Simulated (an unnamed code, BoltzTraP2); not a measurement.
# Strain and the band edges of BAs

Aim: how do the band edges of BAs move and split under small strains?

Main program and level: unnamed code; DFT LDA, scalar-relativistic, plane waves, PAW.

Experimental background.

For BAs, zinc blende (single crystal grown by chemical vapor transport, 300 K), “Basic Physical Properties of Cubic Boron Arsenide” (2019, arxiv:1911.11281) gives, by UV-visible absorption: band gap (indirect optical gap from absorption edge) 1.82 eV [room-temperature optical absorption edge, not a zero-temperature fundamental gap].

### Step 1. Set-up

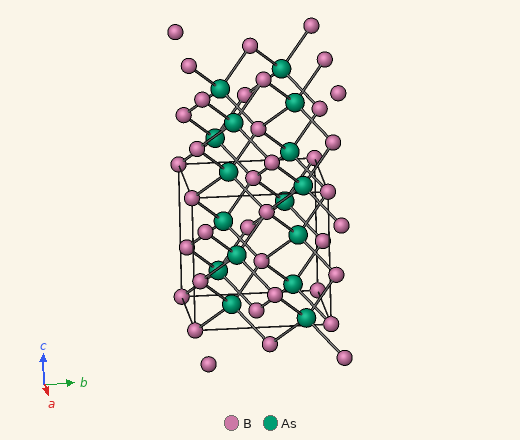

The cell as given, slightly off an axis (boron pink, arsenic teal). 2×1×2 cells are drawn. This picture shows the conventional cell, with its axes. Bonds to atoms that aren't drawn are left out. Some periodic images of atoms are drawn too.

### Step 2. Run at the given cell

The cell keeps its given size, so that the results do not carry the functional's error in volume. Symmetry or small forces leave the ions in place.

Contents of input.yaml:

```yaml
crystal:
  lattice:
    - [0.0, 2.3885, 2.3885]
    - [2.3885, 0.0, 2.3885]
    - [2.3885, 2.3885, 0.0]
  atoms:
    - { symbol: B, position: [0.0, 0.0, 0.0] }
    - { symbol: As, position: [0.75, 0.75, 0.75] }
kpoints:
  mp_grid: { grid: [10, 10, 10] }
hamiltonian:
  xc: lda
scf:
  occupations: { method: gaussian, width: 0.02 }
output:
  forces: true
  stress: true
  eigenvalues: true
  populations: true
```

Run with:

```bash
$ dft run input.yaml --threads 4 --pin off --max-ram 9216MiB --backend cpu --events-out ev --progress --plain --runs-dir out
```

Numbers of over 12 decimals in the logs are rounded to 6 here.

Log:

```text
Engine: dft, aarch64-unknown-linux-gnu
Pseudopotentials: kind: paw
Pseudopotential: B, paw, valence charge 3, recommended cutoff 420 eV (normal), B.paw
Pseudopotential: As, paw, valence charge 15, recommended cutoff 420 eV (normal), As.paw
Functional definition: SPW92
  exchange = slater_x
  correlation = pw_c
Crystal: 2 atoms, lattice volume = 27.252 Å³
Basis set: ecut = 420 eV, 531 PW (Γ)
[...]
k-point 1: bands = [... 5 lower, -4.3873, 9.4512, 10.5398, 10.5398, 14.2244, 14.4895, 14.4895, 16.3644]
  k-point 2: bands = [... 5 lower, -3.9050, 7.0942, 9.9673, 9.9673, 14.0121, 15.2045, 15.2045, 17.9550]
  k-point 46: bands = [... 5 lower, -0.2925, 2.8551, 5.4769, 5.7304, 15.3352, 15.6152, 18.6440, 18.6775]
--- Löwdin populations: 2 sites ---
  site symbol       q [e]
     0      B      3.5644
     1     As     14.3988
  spilling = 0.002042 (of n_electrons = 18.000000)
[key lines of the parts left out:]
SCF converged after 6 iterations
Free energy (F): -4923.519197 eV
Fermi energy:    11.405163 eV
P = ⅓ Tr σ = -3.9275 GPa (-39.275 kbar)
```

It took 0.74 s on 4 threads of Arm Neoverse V1, shared host; peak memory 0.3 GiB.

This step gave:

| Item | Value |
| --- | --- |
| free energy | -4923.5192 eV |
| pressure | -3.928 GPa |
| energy per atom | -2461.7596 eV |
| volume per atom | 13.63 Å³ |
| VBM k | 0, 0, 0 |
| CBM k | 0, 0.4, 0.4 |
| gap on the ground-state mesh | 1.129 eV |
| direct gap on the ground-state mesh | 3.253 eV |

At this level the gap is 1.13 eV on the k-mesh of the self-consistent run, which can miss the band edges.

### Step 3. Curvature at the band edges

Central differences along 13 directions give the curvature at each extremum. Two step lengths are used, which the caption names.

input.yaml, the sections that differ from step 2:

```yaml
scf:
  occupations: { method: gaussian, width: 0.01 }
  n_extra_bands: 8
output:
  eigenvalues: true
  eigenstates:
    kpoints:
      - [0.0, 0.400286844, 0.400286844]
      - [0.0, 0.403327977, 0.403327977]
      - [0.003041133, 0.400286844, 0.403327977]
      - [0.003041133, 0.403327977, 0.400286844]
      - [0.002150406, 0.40243725, 0.404587655]
      - [-0.002150406, 0.40243725, 0.400286844]
      - [0.002150406, 0.404587655, 0.40243725]
      - [-0.002150406, 0.400286844, 0.40243725]
      [... 98 more points cut here ...]
checkpoint:
  read: start.run
  write: ck
  compress: false
  write_wavefunctions: false
  write_every: 100000
# crystal, kpoints, hamiltonian: as in step 2
```

Log:

```text
[...]
Crystal: 2 atoms, lattice volume = 27.252 Å³
Basis set: ecut = 420 eV, 531 PW (Γ)
Bands: 17, of which v1, the nominal top of the filled ones, is band 9 counted from 1 (8 counted from 0)
Symmetry: 24 space group operations
[...]
k-points: 47 of 1000 (time reversal used)
[...]
--- Band table (eV; the first three rows and the last of 47) ---
  k-point 0: bands = [... 5 lower, -4.5508, 10.8406, 10.8406, 10.8406, 14.0938, 14.0938, 14.0938, 15.4874, ... 4 higher]
  k-point 1: bands = [... 5 lower, -4.3873, 9.4512, 10.5398, 10.5398, 14.2244, 14.4895, 14.4895, 16.3644, ... 4 higher]
  k-point 2: bands = [... 5 lower, -3.9050, 7.0942, 9.9673, 9.9673, 14.0121, 15.2045, 15.2045, 17.9550, ... 4 higher]
  k-point 46: bands = [... 5 lower, -0.2925, 2.8551, 5.4768, 5.7304, 15.3352, 15.6152, 18.6440, 18.6775, ... 4 higher]
[key lines of the parts left out:]
SCF converged after 2 iterations
Free energy (F): -4923.519197 eV
Fermi energy:    11.405250 eV
```

The job ended after 1.4 s (4 threads; peak memory 0.29 GiB).

Numbers from this step:

```yaml
gap: 1.129 eV
least_direct_gap_at_the_extrema: 3.253 eV
```

Principal masses from central differences at 0.008 and 0.03 1/Å; none where several bands meet, where no mass tensor could be fitted or where the gap at the point is too small for a parabola. Band extrema:

```tsv
band	point	k1	k2	k3	valleys in the zone	degeneracy	E - E_VBM (eV)	direct gap there (eV)	m1 (m_e)	m2 (m_e)	m3 (m_e)	DOS mass of one valley (m_e)	conductivity mass (m_e)	non-parabolicity (1/eV)
conduction	Γ-X 0.80	0	0.4003	0.4003	6	1	1.129	4.974	0.214	0.214	1.11	0.371	0.293	-
valence	Γ	0	0	0	1	3	0	3.253	-	-	-	-	-	-
```

The refined gap is 1.129 eV, within a few meV of the value on the ground-state mesh. The valence top is threefold here, which spin–orbit coupling would split.

### Step 4. Strained cell: uniform, +0.5 %

Uniform scaling of the cell gives the volume potentials and the stiffness against it.

The cell differs from the one that the last finished run ended in (a 3.378 → 3.395 Å, b 3.378 → 3.395 Å, c 3.378 → 3.395 Å).

Contents of input.yaml:

```yaml
crystal:
  lattice:
    - [0.0, 2.4004425, 2.4004425]
    - [2.4004425, 0.0, 2.4004425]
    - [2.4004425, 2.4004425, 0.0]
  atoms:
    - { symbol: B, position: [0.0, 0.0, 0.0] }
    - { symbol: As, position: [0.75, 0.75, 0.75] }
kpoints:
  mp_grid: { grid: [8, 8, 8] }
hamiltonian:
  xc: lda
scf:
  occupations: { method: gaussian, width: 0.01 }
  n_extra_bands: 8
output:
  forces: true
  stress: true
  eigenvalues: true
  eigenstates:
    kpoints:
      - [0.0, 0.400286844, 0.400286844]
      - [0.400286844, 0.0, 0.400286844]
      - [0.400286844, 0.400286844, 0.0]
      - [0.0, 0.0, 0.0]
  write_potential: true
  volumetric_format: npy
```

Log:

```text
[...]
Crystal: 2 atoms, lattice volume = 27.663 Å³
Basis set: ecut = 420 eV, 537 PW (Γ)
Bands: 17, of which v1, the nominal top of the filled ones, is band 9 counted from 1 (8 counted from 0)
Symmetry: 24 space group operations
[...]
k-points: 29 of 512 (time reversal used)
[...]
k-point 0: bands = [... 5 lower, -4.6521, 10.6052, 10.6052, 10.6052, 13.8391, 13.8391, 13.8391, 15.0626, ... 4 higher]
  k-point 1: bands = [... 5 lower, -4.4006, 8.6618, 10.1756, 10.1756, 13.8982, 14.4049, 14.4049, 16.3799, ... 4 higher]
  k-point 2: bands = [... 5 lower, -3.6696, 5.7316, 9.4774, 9.4774, 13.5589, 15.1968, 15.1968, 18.3068, ... 4 higher]
  k-point 28: bands = [... 5 lower, -0.4617, 2.7485, 5.1983, 5.4919, 15.7989, 16.3765, 17.2774, 17.5590, ... 4 higher]
[key lines of the parts left out:]
SCF converged after 6 iterations
Free energy (F): -4923.504463 eV
Fermi energy:    11.183063 eV
P = ⅓ Tr σ = -5.8255 GPa (-58.255 kbar)
```

The job ended after 0.72 s (4 threads; peak memory 0.29 GiB).

From the run's Fermi level; bands 1 to 9 are filled. Levels at the listed points:

```tsv
k1	k2	k3	band 7 (eV)	band 8 (eV)	band 9 (eV)	band 10 (eV)	band 11 (eV)	band 12 (eV)
0	0.4003	0.4003	-7.777	-4.364	-4.364	0.5639	1.629	9.608
0.4003	0	0.4003	-7.777	-4.364	-4.364	0.5639	1.629	9.608
0.4003	0.4003	0	-7.777	-4.364	-4.364	0.5639	1.629	9.608
0	0	0	-0.5778	-0.5778	-0.5778	2.656	2.656	2.656
```

The pressure is -5.83 GPa.

The run ends at a pressure of -5.83 GPa.

### Step 5. Strained cell: uniform, -0.5 %

The same strain reversed: the difference of the two runs gives the linear term.

The cell differs from the one that the last finished run ended in (a 3.395 → 3.361 Å, b 3.395 → 3.361 Å, c 3.395 → 3.361 Å).

input.yaml, as its differences from that of step 4:

```diff
@@ -2,5 +2,5 @@
   lattice:
-    - [0.0, 2.4004425, 2.4004425]
-    - [2.4004425, 0.0, 2.4004425]
-    - [2.4004425, 2.4004425, 0.0]
+    - [0.0, 2.3765575, 2.3765575]
+    - [2.3765575, 0.0, 2.3765575]
+    - [2.3765575, 2.3765575, 0.0]
   atoms:
```

Log:

```text
[...]
Crystal: 2 atoms, lattice volume = 26.846 Å³
Basis set: ecut = 420 eV, 531 PW (Γ)
Bands: 17, of which v1, the nominal top of the filled ones, is band 9 counted from 1 (8 counted from 0)
Symmetry: 24 space group operations
[...]
k-points: 29 of 512 (time reversal used)
[...]
k-point 0: bands = [... 5 lower, -4.4466, 11.0821, 11.0821, 11.0821, 14.3542, 14.3542, 14.3542, 15.9212, ... 4 higher]
  k-point 1: bands = [... 5 lower, -4.1879, 9.1108, 10.6376, 10.6376, 14.4947, 14.9380, 14.9380, 17.1507, ... 4 higher]
  k-point 2: bands = [... 5 lower, -3.4347, 6.1141, 9.9195, 9.9195, 14.1952, 15.7416, 15.7416, 18.9970, ... 4 higher]
  k-point 28: bands = [... 5 lower, -0.0866, 3.0904, 5.4934, 5.7939, 16.2865, 17.0196, 17.8232, 18.2260, ... 4 higher]
[key lines of the parts left out:]
SCF converged after 6 iterations
Free energy (F): -4923.524385 eV
Fermi energy:    11.647807 eV
P = ⅓ Tr σ = -1.8965 GPa (-18.965 kbar)
```

Elapsed: 0.69 s, on 4 threads; peak memory 0.29 GiB.

From the run's Fermi level; bands 1 to 9 are filled. Levels at the listed points:

```tsv
k1	k2	k3	band 7 (eV)	band 8 (eV)	band 9 (eV)	band 10 (eV)	band 11 (eV)	band 12 (eV)
0	0.4003	0.4003	-7.874	-4.471	-4.471	0.55	1.622	9.871
0.4003	0	0.4003	-7.874	-4.471	-4.471	0.55	1.622	9.871
0.4003	0.4003	0	-7.874	-4.471	-4.471	0.55	1.622	9.871
0	0	0	-0.5657	-0.5657	-0.5657	2.706	2.706	2.706
```

The pressure is -1.90 GPa.

The run ends at a pressure of -1.90 GPa.

### Step 6. Strained cell: along z, +0.5 %

A stretch along z lowers the symmetry: it can split degenerate edges and shift valleys on the z axis against those on x and y.

The cell differs from the one that the last finished run ended in (a 3.361 → 3.386 Å, b 3.361 → 3.386 Å, c 3.361 → 3.378 Å).

input.yaml, as its differences from that of step 5:

```diff
@@ -2,5 +2,5 @@
   lattice:
-    - [0.0, 2.3765575, 2.3765575]
-    - [2.3765575, 0.0, 2.3765575]
-    - [2.3765575, 2.3765575, 0.0]
+    - [0.0, 2.3885, 2.4004425]
+    - [2.3885, 0.0, 2.4004425]
+    - [2.3885, 2.3885, 0.0]
   atoms:
```

Log:

```text
[...]
Crystal: 2 atoms, lattice volume = 27.389 Å³
Basis set: ecut = 420 eV, 533 PW (Γ)
Bands: 17, of which v1, the nominal top of the filled ones, is band 9 counted from 1 (8 counted from 0)
Symmetry: 8 space group operations
[...]
k-points: 59 of 512 (time reversal used)
[...]
k-point 0: bands = [... 5 lower, -4.5843, 10.7301, 10.7785, 10.7785, 13.9984, 13.9984, 14.0303, 15.3456, ... 4 higher]
  k-point 1: bands = [... 5 lower, -4.3305, 8.8099, 10.3099, 10.3459, 14.0946, 14.5727, 14.5897, 16.6332, ... 4 higher]
  k-point 2: bands = [... 5 lower, -3.5921, 5.8578, 9.6000, 9.6461, 13.7679, 15.3736, 15.3800, 18.5351, ... 4 higher]
  k-point 58: bands = [... 5 lower, -0.5204, 2.3489, 6.7451, 6.7451, 12.1473, 12.2359, 21.9634, 21.9634, ... 4 higher]
[key lines of the parts left out:]
SCF converged after 6 iterations
Free energy (F): -4923.513064 eV
Fermi energy:    11.333672 eV
P = ⅓ Tr σ = -4.5741 GPa (-45.741 kbar)
```

The job ended after 1.1 s (4 threads; peak memory 0.31 GiB; 3.5 s of CPU time).

From the run's Fermi level; bands 1 to 9 are filled. Levels at the listed points:

```tsv
k1	k2	k3	band 7 (eV)	band 8 (eV)	band 9 (eV)	band 10 (eV)	band 11 (eV)	band 12 (eV)
0	0.4003	0.4003	-7.791	-4.416	-4.407	0.5405	1.615	9.643
0.4003	0	0.4003	-7.791	-4.416	-4.407	0.5405	1.615	9.643
0.4003	0.4003	0	-7.838	-4.367	-4.367	0.6049	1.659	9.696
0	0	0	-0.6036	-0.5551	-0.5551	2.665	2.665	2.697
```

The run ends at a pressure of -4.57 GPa.

### Step 7. Strained cell: along z, -0.5 %

The same strain reversed: the difference of the two runs gives the linear term.

The cell differs from the one that the last finished run ended in (a 3.386 → 3.369 Å, b 3.386 → 3.369 Å, γ 59.8 → 60.2°).

input.yaml, as its differences from that of step 6:

```diff
@@ -2,4 +2,4 @@
   lattice:
-    - [0.0, 2.3885, 2.4004425]
-    - [2.3885, 0.0, 2.4004425]
+    - [0.0, 2.3885, 2.3765575]
+    - [2.3885, 0.0, 2.3765575]
     - [2.3885, 2.3885, 0.0]
```

Log:

```text
[...]
Crystal: 2 atoms, lattice volume = 27.116 Å³
Basis set: ecut = 420 eV, 531 PW (Γ)
Bands: 17, of which v1, the nominal top of the filled ones, is band 9 counted from 1 (8 counted from 0)
Symmetry: 8 space group operations
[...]
k-points: 59 of 512 (time reversal used)
[...]
k-point 0: bands = [... 5 lower, -4.5158, 10.9053, 10.9053, 10.9536, 14.1593, 14.1914, 14.1914, 15.6318, ... 4 higher]
  k-point 1: bands = [... 5 lower, -4.2596, 8.9596, 10.4637, 10.5001, 14.2933, 14.7514, 14.7665, 16.8901, ... 4 higher]
  k-point 2: bands = [... 5 lower, -3.5138, 5.9854, 9.7473, 9.7937, 13.9800, 15.5542, 15.5626, 18.7653, ... 4 higher]
  k-point 58: bands = [... 5 lower, -0.3465, 2.5071, 6.7996, 6.7996, 12.2149, 12.3078, 22.2259, 22.2259, ... 4 higher]
[key lines of the parts left out:]
SCF converged after 6 iterations
Free energy (F): -4923.519746 eV
Fermi energy:    11.485599 eV
P = ⅓ Tr σ = -3.2655 GPa (-32.655 kbar)
```

Wall time 1 s (4 threads); peak memory 0.31 GiB; 3.4 s of CPU time.

From the run's Fermi level; bands 1 to 9 are filled. Levels at the listed points:

```tsv
k1	k2	k3	band 7 (eV)	band 8 (eV)	band 9 (eV)	band 10 (eV)	band 11 (eV)	band 12 (eV)
0	0.4003	0.4003	-7.851	-4.419	-4.409	0.5821	1.645	9.732
0.4003	0	0.4003	-7.851	-4.419	-4.409	0.5821	1.645	9.732
0.4003	0.4003	0	-7.804	-4.46	-4.46	0.5167	1.601	9.789
0	0	0	-0.5803	-0.5803	-0.532	2.674	2.706	2.706
```

The run ends at a pressure of -3.27 GPa.

### Step 8. Strained cell: shear along [111], +0.5 %

A shear along [111] gives the trigonal potential and C44. The ions follow it, since the sublattices can shift against each other.

The cell differs from the one that the last finished run ended in (a 3.369 → 3.395 Å, b 3.369 → 3.395 Å, c 3.378 → 3.395 Å, α 59.9 → 59.3°, β 59.9 → 59.3°, γ 60.2 → 59.3°).

input.yaml, as its differences from that of step 7:

```diff
@@ -2,5 +2,5 @@
   lattice:
-    - [0.0, 2.3885, 2.3765575]
-    - [2.3885, 0.0, 2.3765575]
-    - [2.3885, 2.3885, 0.0]
+    - [0.023885, 2.4004425, 2.4004425]
+    - [2.4004425, 0.023885, 2.4004425]
+    - [2.4004425, 2.4004425, 0.023885]
   atoms:
@@ -27 +27,5 @@
   volumetric_format: npy
+relax:
+  adjacent_minimum: "off"
+  f_tol: 0.002
+  max_steps: 30
```

Log:

```text
[...]
k-point 64: bands = [... 5 lower, -1.8075, 2.0881, 9.1280, 9.1280, 13.7124, 15.6870, 15.6870, 19.6413, ... 4 higher]
--- Relaxed structure (4 steps of the walk, 4 accepted, 0 SCFs on fresh bases) ---
  F+E_penalty+E_count = -4923.51325558 eV   max|allowed force component| = 1.057e-4 eV/Å
  atoms:
    - { symbol: B, position: [-0.000398257, -0.000398257, -0.000398257] }
    - { symbol: As, position: [0.750398, 0.750398, 0.750398] }
[key lines of the parts left out:]
SCF converged after 2 iterations
Free energy (F): -4923.513256 eV
Fermi energy:    11.430482 eV
P = ⅓ Tr σ = -3.8951 GPa (-38.951 kbar)
```

The job ended after 3 s (4 threads; peak memory 0.33 GiB; 10 s of CPU time).

From the run's Fermi level; bands 1 to 9 are filled. Levels at the listed points:

```tsv
k1	k2	k3	band 7 (eV)	band 8 (eV)	band 9 (eV)	band 10 (eV)	band 11 (eV)	band 12 (eV)
0	0.4003	0.4003	-7.841	-4.506	-4.358	0.5326	1.62	9.707
0.4003	0	0.4003	-7.841	-4.506	-4.358	0.5326	1.62	9.707
0.4003	0.4003	0	-7.841	-4.506	-4.358	0.5326	1.62	9.707
0	0	0	-0.6647	-0.5499	-0.5499	2.48	2.745	2.745
```

[end of part 1 of 2]

[Launcher and loader lines and one remark on files are left out of these logs.]

[Logs are printed without paths, hosts, clocks, repeated set-up lines and the standing remarks that a program may print on its own settings, such as how far it seeks lower states.]

[Hosts, paths, dates, database ids (printed as entryN), source tags and the programs' standing remarks are cut or masked in the printed files.]
